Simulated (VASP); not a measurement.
# Zone-centre vibrations of SnSe₂

SnSe₂ in the trigonal space group P3̄m1; a = 3.807 Å and c = 5.888 Å. The modes were computed with LDA in VASP (6 × 6 × 4 k-points), at the computed lattice constants. Each line is drawn with a width of 6 cm⁻¹, chosen for the plot; the lines are those of transverse modes, and the longitudinal ones of polar modes lie higher.

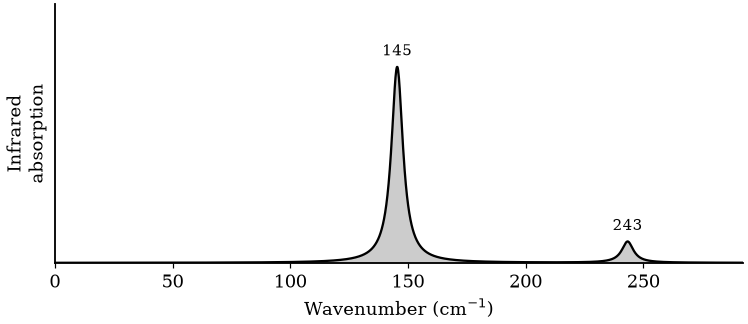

The primitive cell has three atoms, so there are 6 optical modes at the zone centre; they fall on four frequencies. The strongest infrared line is the one at 145.4 cm⁻¹.

| frequency (cm⁻¹) | modes | infrared (strongest = 100) |
| --- | --- | --- |
| 127.2 | 2 | 0 |
| 145.4 | 2 | 100 |
| 181.9 | 1 | 0 |
| 243.3 | 1 | 11 |

Cost of the run (VASP, DFPT phonons and dielectric response, LDA, SnSe2, 3 atoms, k-mesh 6×6×4, cutoff 450 eV): 3.6 min of wall time on 2 MPI ranks of Intel Xeon 6975P-C (Granite Rapids), shared host.
